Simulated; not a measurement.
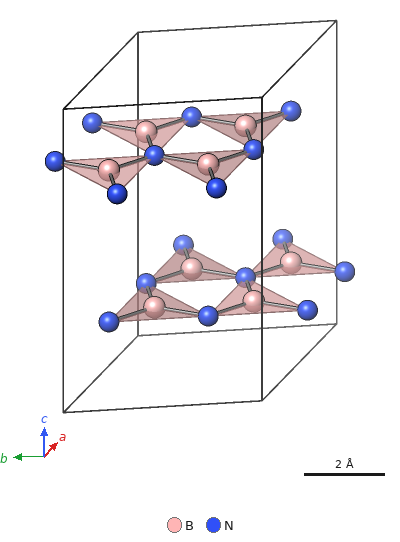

The structure (polyhedral view of the cell of the calculation, seen at an oblique angle; polyhedra are completed across the faces of the cell).

Single-point calculation of BN

BN (P6₃/mmc, 16 atoms in the cell), computed with DFT, PBE, dispersion d4, plane waves, PAW, no spin polarisation.

The structure derives from a Materials Project entry.

The input:
```yaml
crystal:
  lattice:
    - [2.5121811436, 4.3512253786, 0.0]
    - [2.5121811436, -4.3512253786, 0.0]
    - [0.0, 0.0, -8.3431635353]
  atoms:
    - { symbol: B, position: [0.1666666667, 0.3333333333, 0.75] }
    - { symbol: B, position: [0.1666666667, 0.8333333333, 0.75] }
    - { symbol: B, position: [0.6666666667, 0.3333333333, 0.75] }
    - { symbol: B, position: [0.6666666667, 0.8333333333, 0.75] }
    - { symbol: B, position: [0.3333333333, 0.6666666667, 0.25] }
    - { symbol: B, position: [0.3333333333, 0.1666666667, 0.25] }
    - { symbol: B, position: [0.8333333333, 0.6666666667, 0.25] }
    - { symbol: B, position: [0.8333333333, 0.1666666667, 0.25] }
    - { symbol: "N", position: [0.1666666667, 0.3333333333, 0.25] }
    - { symbol: "N", position: [0.1666666667, 0.8333333333, 0.25] }
    - { symbol: "N", position: [0.6666666667, 0.3333333333, 0.25] }
    - { symbol: "N", position: [0.6666666667, 0.8333333333, 0.25] }
    - { symbol: "N", position: [0.3333333333, 0.6666666667, 0.75] }
    - { symbol: "N", position: [0.3333333333, 0.1666666667, 0.75] }
    - { symbol: "N", position: [0.8333333333, 0.6666666667, 0.75] }
    - { symbol: "N", position: [0.8333333333, 0.1666666667, 0.75] }
basis:
  ecutwfc: 420
  xc_grid: 3
kpoints:
  mp_grid: { grid: [5, 5, 3], shift: [0.0, 0.0, 0.0] }
hamiltonian:
  xc: pbe
  dispersion: d4
scf:
  occupations: { method: gaussian, width: 0.01 }
output:
  forces: true
  eigenvalues: true
  stress: true
```

Command:
```bash
dft run input.yaml --threads 4 --pin off --max-ram 10240MiB --backend cpu --events-out ev --progress --plain --runs-dir out
```

Output:
```
Engine: dft, x86_64-unknown-linux-gnu
Pseudopotentials: kind: paw
Pseudopotential: B, paw, valence charge 3, recommended cutoff 420 eV (normal), B.paw
Pseudopotential: N, paw, valence charge 5, recommended cutoff 420 eV (normal), N.paw
Functional definition: PBE
  parameter kappa = 0.804
  parameter beta = 0.06672455060314922
  exchange = pbe_x(kappa = kappa, mu = beta*pi^2/3)
  correlation = pbe_c(beta = beta)
Crystal: 16 atoms, lattice volume = 182.399 Å³
Basis set: ecut = 420 eV, 3573 PW (Γ), exchange–correlation on 108×108×180 points (27 copies of the dense FFT grid, shifted against one another)
Bands: 48, of which v1, the nominal top of the filled ones, is band 32 counted from 1 (31 counted from 0)
Symmetry: 96 space group operations
Space group: P63/mmc (ITA 194), of the structure as read, at distance tolerance 5.7e-5 Å
k-points: 10 of 75
Non-local potential: B, projectors of the file, l = 0: 2, l = 1: 2, l = 2: 1
Non-local potential: N, projectors of the file, l = 0: 2, l = 1: 2, l = 2: 1
PAW form: soft (Blöchl's): semilocal exchange-correlation on the pseudo side does not see the compensation charge
PAW one-centre angular grid: B, 110 points (default); XC on 64 Gauss nodes
PAW one-centre angular grid: N, 110 points (default); XC on 64 Gauss nodes
Initial density: superposition of atomic densities (neutral atoms: chi_scale 0, normalization atom), corrected by the library's trained network
Initial wavefunctions: pseudopotential atomic-orbital guess
Functional: x = pbe(κ = 0.804, μ = 0.2195149727645171), c = pbe(β = 0.06672455060314922)
SCF iter   1: F=—  HF=-4341.408224 eV  |F-HF|=—  |Δ(HF+E_count)|=         —  Δρ=3.86e-3  dr2=9.26e-3  ethr=1.77e-3  ⟨swp⟩=7.5  Hψ=2312  notcnv=0  defer=13
preconditioner: auto → Resta (q_TF=auto, 2.291 Å⁻¹)  ε∞=3.1  [insulator: Δε(μ)=4.479 eV  Ē_g=15.287 eV  σ=0.010 eV  W_gap=1.00  n_scr=36 (ndim 8)  ℏωp=22.0 eV  f_vac=0.234  D(μ)=0.00/eV (n_scr^D=0)  ε∞_Penn≈3.1]
SCF iter   2: F=—  HF=-4341.413497 eV  |F-HF|=—  |Δ(HF+E_count)|=   5.27e-3  Δρ=1.72e-3  dr2=1.41e-3  ethr=1.45e-5  ⟨swp⟩=3.0  Hψ=987  notcnv=0  defer=80
SCF iter   3: F=—  HF=-4341.415400 eV  |F-HF|=—  |Δ(HF+E_count)|=   1.90e-3  Δρ=5.68e-4  dr2=1.66e-4  ethr=2.20e-6  ⟨swp⟩=2.2  Hψ=676  notcnv=0  defer=10
automatic band count: iteration 3 solves 41 bands in place of 48: the levels show a gap, and the empty bands left out lie too high to hold charge; the band table lists the bands solved (type scf.n_extra_bands for more)
SCF iter   4: F=—  HF=-4341.415719 eV  |F-HF|=—  |Δ(HF+E_count)|=   3.18e-4  Δρ=4.59e-5  dr2=3.34e-6  ethr=2.59e-7  ⟨swp⟩=2.0  Hψ=800  notcnv=0  defer=10
SCF iter   5: F=—  HF=-4341.415732 eV  |F-HF|=—  |Δ(HF+E_count)|=   1.35e-5  Δρ=1.25e-5  dr2=4.10e-7  ethr=5.21e-9  ⟨swp⟩=2.1  Hψ=785  notcnv=0  defer=10
SCF iter   6: F=-4341.415733 eV  HF=-4341.415733 eV  |F-HF|=1.45e-8  |Δ(HF+E_count)|=   4.92e-7  Δρ=5.30e-6  dr2=6.65e-8  ethr=1.56e-10  ⟨swp⟩=8.9  Hψ=1756  notcnv=0
SCF 1 converged in 6 iterations: F = -4341.415733 eV  dr2 = 6.65e-8
  greatest PAW one-centre occupation: 0.796 electrons in one spin orbital (limit 2), on the N atom at site 11 (counted from 0), in its partial waves of l = 0
```

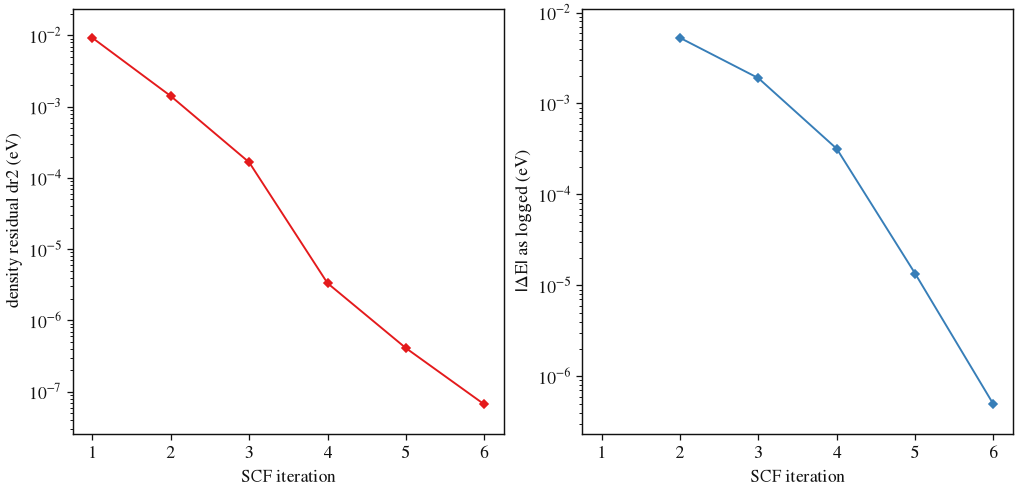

Convergence of the self-consistent field: density residual dr2 and size of the energy change against the SCF iteration. The residual falls at every step.

```
SCF converged after 6 iterations
Free energy (F): -4341.415733 eV
Harris-Foulkes:  -4341.415733 eV  (|F-HF|=1.45e-8)
Internal energy: -4341.415733 eV  (E = F + TS)
E sigma→0 (E₀):  -4341.415733 eV
Fermi energy:    4.697321 eV
--- Per-component energies (eV) ---
  E_band       = -291.410114
  E_kinetic    = 1462.060727
  E_local      = -3828.264043  (includes V_loc(G=0)·N_el)
  E_nonlocal   = 461.644473
  E_hartree    = 1354.126147
  E_xc         = -736.034973
  E_vxc        = -912.904640  (∫ρ·V_xc dr)
  E_paw        = -1654.047970  (= ΣΔE_a)
  E_vpaw       = -182.185279  (= ΣTr[D̂ρ^β])
  E_aug_tail   = 0.000776  (compensation charges beyond the density's cutoff)
  E_ewald      = -1398.929138
  E_disp       = -1.971733  (pairwise vdW)
  E_smearing   = -0.000000  (= −TS)
  E_closure    = -0.000000  (closes the sum)
  Σ components = -4341.415733   (vs F -4341.415733, Δ=0.00e0)
--- Forces (eV/Å), atoms counted from 1 ---
  atom   1  B     -0.00000000     0.00000000     0.00000000
  atom   2  B     -0.00000000    -0.00000000     0.00000000
  atom   3  B     -0.00000000    -0.00000000    -0.00000000
  atom   4  B     -0.00000000     0.00000000    -0.00000000
  atom   5  B      0.00000000    -0.00000000     0.00000000
  atom   6  B      0.00000000     0.00000000     0.00000000
  atom   7  B      0.00000000     0.00000000    -0.00000000
  atom   8  B      0.00000000    -0.00000000    -0.00000000
  atom   9  N     -0.00000000     0.00000000     0.00000000
  atom  10  N     -0.00000000     0.00000000     0.00000000
  atom  11  N      0.00000000     0.00000000     0.00000000
  atom  12  N      0.00000000     0.00000000    -0.00000000
  atom  13  N      0.00000000    -0.00000000     0.00000000
  atom  14  N      0.00000000     0.00000000     0.00000000
  atom  15  N      0.00000000    -0.00000000     0.00000000
  atom  16  N      0.00000000    -0.00000000    -0.00000000
  max |Σ_I F_I| component: 3.35e-17 eV/Å
--- Stress (GPa, compression-positive) ---
       -1.411367       0.000000       0.000000
       -0.000000      -1.411367      -0.000000
        0.000000      -0.000000      -1.685687
  P = ⅓ Tr σ = -1.5028 GPa (-15.028 kbar)
--- Band table (eV; the first three rows and the last of 10) ---
  k-point 0: bands = ["-15.0714", "-15.0307", "-12.0005", "-12.0005", "-12.0005", "-11.9922", "-11.9922", "-11.9922", "-6.2970", "-6.2970", "-6.2970", "-6.2879", "-6.2879", "-6.2879", "-2.9331", "-2.3302", "-1.5681", "-1.5681", "-1.5681", "-1.5624", "-1.5624", "-1.5624", "1.2083", "1.2083", "1.2099", "1.2099", "1.5406", "1.5406", "1.5406", "1.7760", "1.7760", "1.7760", "6.9554", "7.1394", "7.1394", "7.1394", "7.5744", "7.5744", "7.5744", "10.3211", "11.9885"]
  k-point 1: bands = ["-15.0614", "-15.0410", "-11.9985", "-11.9985", "-11.9985", "-11.9943", "-11.9943", "-11.9943", "-6.2947", "-6.2947", "-6.2947", "-6.2903", "-6.2903", "-6.2903", "-2.7943", "-2.4938", "-1.5670", "-1.5670", "-1.5670", "-1.5642", "-1.5642", "-1.5642", "1.2085", "1.2085", "1.2092", "1.2092", "1.5991", "1.5991", "1.5991", "1.7170", "1.7170", "1.7170", "7.2277", "7.2277", "7.2277", "7.4442", "7.4442", "7.4442", "7.5601", "9.0731", "12.1348"]
  k-point 2: bands = ["-14.8804", "-14.8408", "-12.5044", "-12.4843", "-12.0453", "-12.0453", "-12.0328", "-12.0328", "-5.9707", "-5.9707", "-5.9611", "-5.9611", "-5.4792", "-5.4706", "-2.6721", "-2.0799", "-2.0628", "-2.0628", "-2.0565", "-2.0565", "-1.3654", "-1.3601", "0.4205", "0.4250", "0.7153", "0.8479", "0.8509", "1.0869", "1.4453", "1.4453", "1.7198", "1.7198", "7.2954", "7.4805", "7.4805", "7.8262", "7.8262", "8.1979", "8.5503", "10.4703", "11.2395"]
  k-point 9: bands = ["-13.7854", "-13.7854", "-13.7691", "-13.7691", "-12.9820", "-12.9688", "-11.5344", "-11.5312", "-5.3909", "-5.3832", "-4.2589", "-4.2568", "-3.9254", "-3.9223", "-2.6272", "-2.6272", "-2.6244", "-2.6244", "-2.1564", "-2.1528", "-1.0464", "-1.0464", "-0.8567", "-0.8567", "-0.8526", "-0.8526", "-0.7839", "-0.7839", "0.0855", "0.3096", "2.3356", "2.4058", "7.3580", "7.3792", "9.5235", "9.5235", "9.5438", "9.6306", "10.2230", "10.2230", "11.4094"]
```

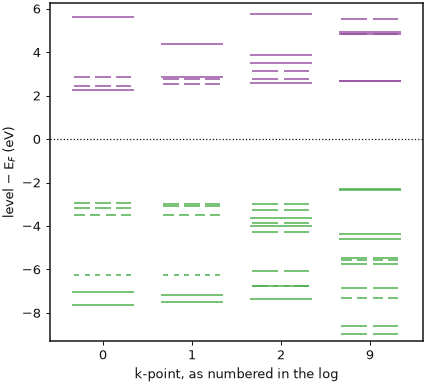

Kohn–Sham levels near the Fermi level (dotted) at the few k-points that the log prints; levels within 0.02 eV of each other stand side by side. Among these points the highest filled and lowest empty levels are 4.55 eV apart; the gap on the full mesh, 4.52 eV, has an edge at a point that isn't printed.

Results in brief:

| quantity | value |
| --- | --- |
| outcome | converged |
| space group (tolerance 0.01 Å) | P6₃/mmc (194) |
| electrons treated | 64 |
| free energy | −4341.4157 eV |
| Fermi energy | 4.697 eV |
| gap on the k-point mesh | 4.52 eV |
| pressure | −1.50 GPa |
| largest force (length of the vector) | under 0.001 eV/Å |
| hardware | 4 threads of Intel Xeon @ 2.70GHz, 189 GiB of memory available, shared host |
| wall time | 2 s (CPU time 6.9 s) |
| peak memory | 0.63 GiB |

Notes:

Settings chosen away from the usual ones: basis.xc_grid set to 3 (from 2); hamiltonian.dispersion set to d4.
